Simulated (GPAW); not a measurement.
**Mg K ELNES/XANES of MgSe (F-43m) from DFT**

Aim: the near-edge shape at the Mg K edge of MgSe (F-43m), and what the core hole does to it.

Program: GPAW 26.7.0. Level of theory: X-ray absorption from dipole matrix elements to empty bands, plane-wave PAW LDA. Results are calculated unless marked as measured.

## 1. Starting point

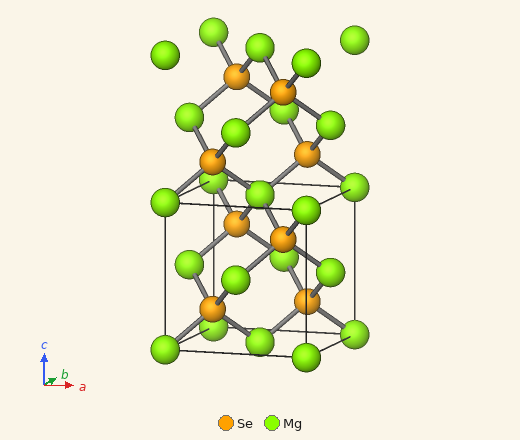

Start, viewed slightly off an axis; selenium orange, magnesium green. 1×1×2 cells are drawn. This picture shows the conventional cell, with its axes. Bonds to atoms that aren't drawn are left out. Some periodic images of atoms are drawn too.

As a file:

```
Se Mg
1.0
     0.00000    2.96893    2.96893
     2.96893    0.00000    2.96893
     2.96893    2.96893    0.00000
Se Mg
1 1
Direct
  0.75000 0.75000 0.75000
  0.00000 0.00000 0.00000
```

## 2. Ground state of the crystal

A plain self-consistent run shows whether there is a gap, which decides the set-up of the core-hole run.

The input, scf.py:

```python
import numpy as np
from ase import Atoms
from ase.parallel import parprint, paropen
from gpaw import GPAW, PW, FermiDirac, Mixer, MixerDif, setup_paths
from gpaw.test import gen
setup_paths.insert(0, '.')
gen('Mg', name='nch1s', xcname='LDA', corehole=(1, 0, 0), write_xml=True)
from gpaw.mpi import world
world.barrier()

atoms = Atoms('SeMg',
    cell=[[0, 2.96892769, 2.96892769],
     [2.96892769, 0, 2.96892769],
     [2.96892769, 2.96892769, 0]],
    scaled_positions=[[0.75, 0.75, 0.75],
     [0, 0, 0]],
    pbc=True)
atoms.calc = calc = GPAW(legacy_gpaw=True, mode=PW(430), xc='LDA', setups={1: 'nch1s'},
    kpts={'size': (7, 7, 7), 'gamma': True}, occupations=FermiDirac(0.05),
    charge=0, mixer=Mixer(0.1, 5, 50), maxiter=150,
    convergence={'density': 0.0001}, txt='scf.txt')
energy = atoms.get_potential_energy() + calc.get_reference_energy()
ef = calc.get_fermi_level()
out = dict(energy=energy, fermi=ef, forces=atoms.get_forces().tolist())
parprint(f'all-electron energy {energy:.4f} eV, Fermi level {ef:.4f} eV')
ev = np.array([[calc.get_eigenvalues(k, s) for k in range(len(calc.get_ibz_k_points()))] for s in range(calc.get_number_of_spins())])
out['homo'], out['lumo'], out['counts'] = ev[ev < ef].max(), ev[ev > ef].min(), sorted(set((ev < ef).sum((0, 2)).tolist()))
out['filled'] = (ev[:, 0] < ef).sum(1).tolist()
import json
with paropen('out.json', 'w') as f:
    json.dump(out, f)
```

Started as:

```sh
$ OMP_NUM_THREADS=1 mpirun -n 4 gpaw python scf.py
```

Numbers of over 12 decimals in the logs are rounded to 6 here.

The program printed:

```text
Input parameters:
  convergence: {density: 0.0001}
  kpts: {gamma: True,
         size: (7, 7, 7)}
  maxiter: 150
  mixer: {backend: pulay,
          beta: 0.1,
          method: separate,
          nmaxold: 5,
          weight: 50}
  mode: {ecut: 430.0,
         name: pw}
  occupations: {fixmagmom: False,
                name: fermi-dirac,
                width: 0.05}
  setups: {1: nch1s}

Initialize ...

[... PAW data sets ...]

Reference energy: -71444.403657  # eV

Spin-paired calculation

[... convergence settings ...]
Symmetries present (total): 24
  [... symmetry matrices ...]

343 k-points: 7 x 7 x 7 Monkhorst-Pack grid
20 k-points in the irreducible part of the Brillouin zone
       k-points in crystal coordinates                weights
   0:     0.00000000    0.00000000    0.00000000          1/343
   1:     0.14285714    0.14285714    0.00000000          6/343
   2:     0.14285714    0.14285714    0.14285714          8/343
   3:     0.28571429    0.14285714    0.14285714         12/343
   4:     0.28571429    0.28571429    0.00000000          6/343
   5:     0.28571429    0.28571429    0.14285714         24/343
   6:     0.28571429    0.28571429    0.28571429          8/343
   7:     0.42857143   -0.28571429   -0.28571429         12/343
   8:     0.42857143    0.28571429   -0.42857143         48/343
   9:     0.42857143    0.28571429   -0.28571429         24/343
          ...
  19:     0.42857143    0.42857143    0.42857143          8/343

Wave functions: Plane wave expansion
  Cutoff energy: 430.000 eV
  Number of coefficients (min, max): 1046, 1073
  Pulay-stress correction: 0.000000 eV/Ang^3 (de/decut=0.000000)
  Using FFTW library
  Wavefunction extrapolation:
    Improved wavefunction reuse through dual PAW basis

Occupation numbers: Fermi-Dirac:
  width: 0.0500  # eV

Eigensolver
   Davidson(niter=2)

Densities:
  Coarse grid: 21*21*21 grid
  Fine grid: 42*42*42 grid
  Total Charge: 0.000000

Density mixing:
  Method: separate
  Backend: pulay
  Linear mixing parameter: 0.1
  old densities: 5
  Width of damping distribution: 1.1
  Damping of long wavelength oscillations: 50

[... Hamiltonian set-up ...]
Number of atoms: 2
Number of atomic orbitals: 12
Number of bands in calculation: 12
Number of valence electrons: 16
Bands to converge: occupied

... initialized

Initializing position-dependent things.

Density initialized from atomic densities
Creating initial wave functions:
  12 bands from LCAO basis set

                     Se

       Mg

Atomic positions and initial magnetic moments

Positions:
   0 Se     4.453392    4.453392    4.453392    ( 0.0000,  0.0000,  0.0000)
   1 Mg     0.000000    0.000000    0.000000    ( 0.0000,  0.0000,  0.0000)

Unit cell:
           periodic     x           y           z      points  spacing
  1. axis:    yes    0.000000    2.968928    2.968928    21     0.1632
  2. axis:    yes    2.968928    0.000000    2.968928    21     0.1632
  3. axis:    yes    2.968928    2.968928    0.000000    21     0.1632

  Lengths:   4.198698   4.198698   4.198698
  Angles:   60.000000  60.000000  60.000000

Effective grid spacing dv^(1/3) = 0.1781

iter:   1    -8.799729
iter:   2    -8.688614   -1.11  -1.11
iter:   3    -8.490641   -1.27  -1.19
iter:   4    -8.489223   -2.20  -1.58
iter:   5    -8.487275c  -2.85  -1.76
iter:   6    -8.486921c  -3.49  -2.67
iter:   7    -8.486989c  -4.41  -3.10
iter:   8    -8.486859c  -4.85  -2.92
iter:   9    -8.486858c  -5.70  -3.81
iter:  10    -8.486860c  -6.09  -3.76
iter:  11    -8.486859c  -6.57  -3.91
iter:  12    -8.486859c  -7.02  -4.45c
iter:  13    -8.486859c  -7.36  -4.45c
iter:  14    -8.486859c  -7.62c -4.41c

Converged after 14 iterations.

Dipole moment: (3.163825, 3.163825, 3.163825) |e|*Ang

Energy contributions relative to reference atoms: (reference = -71444.403657)

Kinetic:         +9.743224
Potential:       -8.797803
External:        +0.000000
XC:              -9.314783
Entropy (-ST):   -0.000000
Local:           -0.117497
SIC:             +0.000000
--------------------------
Free energy:     -8.486859
Extrapolated:    -8.486859

Showing only first 2 kpts
 Kpt  Band  Eigenvalues  Occupancy
  0     6      1.78641    2.00000
  0     7      1.78641    2.00000
  0     8      4.19865    0.00000
  0     9      8.80263    0.00000

  1     6      1.52793    2.00000
  1     7      1.52793    2.00000
  1     8      5.46540    0.00000
  1     9      8.06035    0.00000

Fermi level: 2.77954

Gap: 2.412 eV
Transition (v -> c):
  (s=0, k=0, n=7, [0.00, 0.00, 0.00]) -> (s=0, k=0, n=8, [0.00, 0.00, 0.00])
No difference between direct/indirect transitions

Forces in eV/Ang:
  0 Se    0.00000   -0.00000   -0.00000
  1 Mg    0.00000   -0.00000    0.00000
Scalar-relativistic atomic LDA calculation for Mg (Magnesium, Z=12)
Core hole in 1s state (1s occupation: 2.0)
450 radial gridpoints.
|------------------------------------------------|
|------------------------------------------------|
[... the atom generator's iteration count ...]

Energy contributions:
-------------------------
Kinetic:     +199.421891
XC:           -15.478236
Potential:   -383.390681
-------------------------
Total:       -199.447026

state      eigenvalue         ekin         rmax
-----------------------------------------------
1s^2.0 :   -46.058148    66.987568        0.085
2s^2.0 :    -2.913890     8.631240        0.548
2p^6.0 :    -1.717103     7.802539        0.477
3s^2.0 :    -0.175717     0.684522        2.514
3p^0.0 :    -0.050476     0.349037        3.500
-----------------------------------------------
(units: Bohr and Hartree)

Generating PAW setup
Kinetic energy of the core from tauc = 134.219440
Cutoffs:
rc(s)=2.060
rc(p)=2.050
rc(d)=1.960
rc(vbar)=2.000
rc(comp)=1.950
rc(nct)=2.060

Kinetic energy of the core states: 133.975135
Charge: 0.0
Core electrons: 2.0
Valence electrons: 10.0
Pseudo-core charge: 0.000000
Shape function alpha=2.630
Pseudo-electron charge 2.915379
state    eigenvalue         norm
--------------------------------
2s(2) :    -2.913890     0.147237
3s(2) :    -0.175717     1.006311
2p(6) :    -1.717103     0.101380
3p(0) :    -0.050476     0.993759
*d    :     0.000000
--------------------------------

Diagonalizing with gridspacing h=0.050

state   all-electron     PAW
-------------------------------
2s:      -2.913890    -2.914469
2p:      -1.717103    -1.717995
*d:                    0.032132
*f:                    0.068122
-------------------------------
all-electron energy -71452.8905 eV, Fermi level 2.7795 eV
```

Wall time 3.5 s (4 MPI ranks of Arm Neoverse V2, shared host); peak memory 0.16 GiB; 13 s of CPU time.

The mesh shows a gap of 2.41 eV, so the hole is first treated in a charged cell, without the excited electron.

## 3. Spectrum without a core hole, Mg atom 2

Without a hole the spectrum is the empty density of states of the right symmetry on the absorber, weighted by matrix elements. It needs only the small cell and serves as the baseline. The data set with a hole of occupation 0 only carries the core orbital.

The absorber has 4 Se at 2.57 Å (tetrahedral, site symmetry -43m).

The input, xas.py:

```python
import numpy as np
from ase import Atoms
from ase.parallel import parprint, paropen
from gpaw import GPAW, PW, FermiDirac, Mixer, MixerDif, setup_paths
from gpaw.test import gen
setup_paths.insert(0, '.')
gen('Mg', name='nch1s', xcname='LDA', corehole=(1, 0, 0), write_xml=True)
from gpaw.mpi import world
world.barrier()

atoms = Atoms('SeMg',
    cell=[[0, 2.96892769, 2.96892769],
     [2.96892769, 0, 2.96892769],
     [2.96892769, 2.96892769, 0]],
    scaled_positions=[[0.75, 0.75, 0.75],
     [0, 0, 0]],
    pbc=True)
atoms.calc = calc = GPAW(legacy_gpaw=True, mode=PW(430), xc='LDA', setups={1: 'nch1s'},
    kpts={'size': (7, 7, 7), 'gamma': True}, occupations=FermiDirac(0.02),
    charge=0, mixer=Mixer(0.1, 5, 50), maxiter=150,
    convergence={'density': 0.0001}, txt='scf.txt')
energy = atoms.get_potential_energy() + calc.get_reference_energy()
ef = calc.get_fermi_level()
out = dict(energy=energy, fermi=ef, forces=atoms.get_forces().tolist())
parprint(f'all-electron energy {energy:.4f} eV, Fermi level {ef:.4f} eV')
ev = np.array([[calc.get_eigenvalues(k, s) for k in range(len(calc.get_ibz_k_points()))] for s in range(calc.get_number_of_spins())])
out['homo'], out['lumo'], out['counts'] = ev[ev < ef].max(), ev[ev > ef].min(), sorted(set((ev < ef).sum((0, 2)).tolist()))
out['filled'] = (ev[:, 0] < ef).sum(1).tolist()

from ase.units import Ha
from gpaw.xas import dipole_matrix_elements
nb = int(calc.get_number_of_electrons() / 2) + 34
top = nb
nscf = calc.fixed_density(kpts={'size': (4, 4, 4), 'gamma': True},
    convergence={'eigenstates': 1.0}, txt='nscf.txt')
nscf.diagonalize_full_hamiltonian(nbands=nb)
cell = atoms.cell.array
ops = [cell.T @ U.T @ np.linalg.inv(cell.T) for U in nscf.wfs.kd.symmetry.op_scc]
filled = [8]  # bands filled in the ground state, by spin
E = np.arange(-25, 34, 0.1)
fwhm = np.interp(E, [4, 25], [0.9, 3.5])
Y, X, zero, highest = 0, 0, 1e9, 1e9
for spin in range(nscf.get_number_of_spins()):
    wfs = nscf.wfs
    A = dipole_matrix_elements(wfs.setups[1])
    eps = np.zeros((wfs.kd.nibzkpts, nb))
    d = np.zeros((3, A.shape[1], wfs.kd.nibzkpts, nb), complex)
    for kpt in wfs.kpt_u:
        if kpt.s == spin and 1 in kpt.P_ani:
            eps[kpt.k] = kpt.eps_n * Ha
            d[:, :, kpt.k] = (kpt.weight * wfs.nspins / 2) ** 0.5 * np.inner(A, kpt.P_ani[1])
    world.sum(eps)
    world.sum(d)
    T = np.einsum('amkn,bmkn->abkn', d, d.conj()).real
    T = sum(np.einsum('ai,ijkn,bj->abkn', R, T, R) for R in ops) / len(ops)
    empty = np.ones_like(eps, bool) & (np.arange(nb) >= filled[spin])
    zero, highest = min(zero, eps[empty].min()), min(highest, eps[:, top - 1].min())
    lines = [(eps, T, empty)] if spin == 0 else lines + [(eps, T, empty)]
for eps, T, empty in lines:
    f = np.einsum('aakn->akn', T).reshape(3, -1)
    x = eps.ravel() - zero
    w = np.interp(x, E, fwhm) / 2.35482
    g = np.exp(-0.5 * ((E[:, None] - x) / w) ** 2) / (w * (2 * np.pi) ** 0.5)
    Y = Y + (f * empty.ravel()) @ g.T
    X = X + (f * ~empty.ravel()) @ g.T
out.update(E=E.round(2).tolist(), xas=Y.tolist(), xes=X.tolist(), zero=zero, valid=highest - zero, nk=len(eps), nb=nb)
for i in range(0, len(E), 10):
    parprint(f'{E[i]:7.2f}', *(f'{v:10.3e}' for v in Y[:, i]))
import json
with paropen('out.json', 'w') as f:
    json.dump(out, f)
```

Started as:

```sh
$ OMP_NUM_THREADS=1 mpirun -n 4 gpaw python xas.py
```

The program printed:

```text
Input parameters:
  convergence: {density: 0.0001}
  kpts: {gamma: True,
         size: (7, 7, 7)}
  maxiter: 150
  mixer: {backend: pulay,
          beta: 0.1,
          method: separate,
          nmaxold: 5,
          weight: 50}
  mode: {ecut: 430.0,
         name: pw}
  occupations: {fixmagmom: False,
                name: fermi-dirac,
                width: 0.02}
  setups: {1: nch1s}

Initialize ...

[...]
*d    :     0.000000
--------------------------------

Diagonalizing with gridspacing h=0.050

state   all-electron     PAW
-------------------------------
2s:      -2.913890    -2.914469
2p:      -1.717103    -1.717995
*d:                    0.032132
*f:                    0.068122
-------------------------------
all-electron energy -71452.8905 eV, Fermi level 2.4795 eV
[...]
32.00  9.211e-06  9.211e-06  9.211e-06
  33.00  8.303e-06  8.303e-06  8.303e-06
[key lines of the parts left out:]
Converged after 14 iterations.
Dipole moment: (3.163825, 3.163825, 3.163825) |e|*Ang
Free energy:     -8.486859
Fermi level: 2.47954
```

Wall time 9.3 s (4 MPI ranks); peak memory 0.29 GiB.

The Mg K spectrum, Mg atom 2, no core hole (energy from the lowest empty level; intensity scaled to a mean of 1 over the first 20 eV):

| E (eV) | intensity |
| --- | --- |
| -2.0 | 0.00 |
| -0.5 | 0.00 |
| 1.0 | 0.13 |
| 2.5 | 0.53 |
| 4.0 | 0.65 |
| 5.5 | 2.06 |
| 7.0 | 0.68 |
| 8.5 | 0.95 |
| 10.0 | 1.13 |
| 11.5 | 1.91 |
| 13.0 | 0.46 |
| 14.5 | 0.57 |
| 16.0 | 1.62 |
| 17.5 | 1.32 |
| 19.0 | 0.68 |
| 20.5 | 0.53 |
| 22.0 | 0.97 |
| 23.5 | 1.09 |
| 25.0 | 0.83 |
| 26.5 | 0.61 |
| 28.0 | 0.49 |
| 29.5 | 0.64 |
| 31.0 | 0.92 |

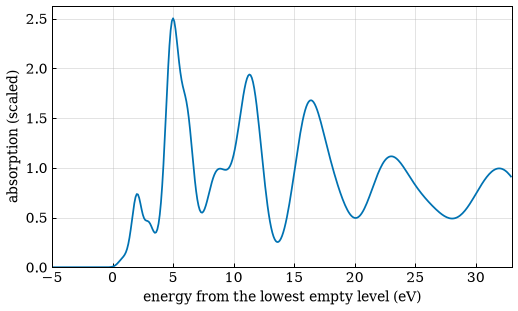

The Mg K edge, Mg atom 2, no core hole: main maxima at 5.0, 11.3 and 16.4 eV.

Main maxima below 24 eV (height): 2.0 eV (0.74), 5.0 eV (2.50), 11.3 eV (1.94), 16.4 eV (1.68) and 23.0 eV (1.12). A K edge sees empty p states on the absorber.

The same matrix elements for filled bands give the Mg K emission of Mg atom 2 (ground-state approximation; energy from the lowest empty level, largest value 1):

| E (eV) | emission |
| --- | --- |
| -24.0 | 0.00 |
| -22.5 | 0.00 |
| -21.0 | 0.00 |
| -19.5 | 0.00 |
| -18.0 | 0.00 |
| -16.5 | 0.00 |
| -15.0 | 0.00 |
| -13.5 | 0.22 |
| -12.0 | 0.00 |
| -10.5 | 0.00 |
| -9.0 | 0.00 |
| -7.5 | 0.00 |
| -6.0 | 0.05 |
| -4.5 | 0.39 |
| -3.0 | 0.95 |
| -1.5 | 0.00 |
| 0.0 | 0.00 |
| 1.5 | 0.00 |
| 3.0 | 0.00 |

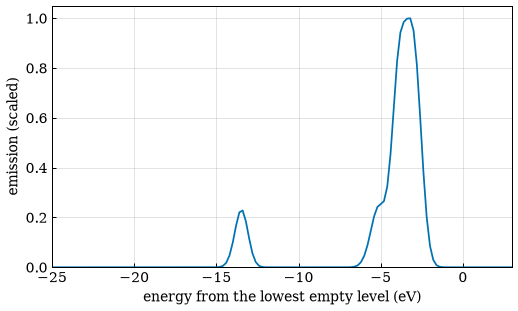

X-ray emission from the filled bands.

Emission maxima: -13.4 eV (0.23) and -3.2 eV (1.00).

## 4. Reference energy of the supercell

The photon energy needs a difference of total energies, so the cell and mesh of the coming hole run are first run without a hole.

scf.py, as its differences from that of step 2:

```diff
@@ -10,11 +10,21 @@
 
-atoms = Atoms('SeMg',
-    cell=[[0, 2.96892769, 2.96892769],
-     [2.96892769, 0, 2.96892769],
-     [2.96892769, 2.96892769, 0]],
-    scaled_positions=[[0.75, 0.75, 0.75],
-     [0, 0, 0]],
+atoms = Atoms('Se6Mg6',
+    cell=[[-5.93785539, -2.96892769, -2.96892769],
+     [5.93785539, -2.96892769, -2.96892769],
+     [-2.96892769, -5.93785539, 2.96892769]],
+    scaled_positions=[[0.875, 0.625, 0],
+     [0.375, 0.125, 0],
+     [0.20833333, 0.625, 0.33333333],
+     [0.70833333, 0.125, 0.33333333],
+     [0.54166667, 0.625, 0.66666667],
+     [0.04166667, 0.125, 0.66666667],
+     [0, 0, 0],
+     [0.5, 0.5, 0],
+     [0.33333333, 0, 0.33333333],
+     [0.83333333, 0.5, 0.33333333],
+     [0.66666667, 0, 0.66666667],
+     [0.16666667, 0.5, 0.66666667]],
     pbc=True)
-atoms.calc = calc = GPAW(legacy_gpaw=True, mode=PW(430), xc='LDA', setups={1: 'nch1s'},
-    kpts={'size': (7, 7, 7), 'gamma': True}, occupations=FermiDirac(0.05),
+atoms.calc = calc = GPAW(legacy_gpaw=True, mode=PW(430), xc='LDA', setups={6: 'nch1s'},
+    kpts={'size': (2, 2, 2), 'gamma': True}, occupations=FermiDirac(0.02),
     charge=0, mixer=Mixer(0.1, 5, 50), maxiter=150,
```

Started as:

```sh
$ OMP_NUM_THREADS=1 mpirun -n 4 gpaw python scf.py
```

The program printed:

```text
Input parameters:
  convergence: {density: 0.0001}
  kpts: {gamma: True,
         size: (2, 2, 2)}
  maxiter: 150
  mixer: {backend: pulay,
          beta: 0.1,
          method: separate,
          nmaxold: 5,
          weight: 50}
  mode: {ecut: 430.0,
         name: pw}
  occupations: {fixmagmom: False,
                name: fermi-dirac,
                width: 0.02}
  setups: {6: nch1s}

Initialize ...

[...]
2s(2) :    -2.913890     0.147237
3s(2) :    -0.175717     1.006311
2p(6) :    -1.717103     0.101380
3p(0) :    -0.050476     0.993759
*d    :     0.000000
--------------------------------

Diagonalizing with gridspacing h=0.050

state   all-electron     PAW
-------------------------------
2s:      -2.913890    -2.914469
2p:      -1.717103    -1.717995
*d:                    0.032132
*f:                    0.068122
-------------------------------
all-electron energy -428717.2534 eV, Fermi level 2.4795 eV
[key lines of the parts left out:]
Converged after 16 iterations.
Dipole moment: (-2.435839, 8.259241, 8.259242) |e|*Ang
Free energy:    -50.831484
Fermi level: 2.47953
```

Wall time 22 s (4 MPI ranks); peak memory 0.28 GiB; 87 s of CPU time.

Reference energy: -428717.253 eV with the cores included.

(Part 1 of 3 ends here.)

[Banner, clock and machine lines of the logs are left out without a mark of their own.]

[Logs are printed without paths, hosts, clocks, repeated set-up lines and the standing remarks that a program may print on its own settings, such as how far it seeks lower states.]

[Hosts, paths, dates, database ids (printed as entryN), source tags and the programs' standing remarks are cut or masked in the printed files.]

[Lists of maxima count a maximum above −3 eV only where it reaches 4 % of the highest in the window and stands out from its surroundings by 2 % of it (1.5 % where it reaches 55 %); shoulders and weaker maxima are passed over, and of the rest the first, up to two pre-edge ones and the few strongest are named.]
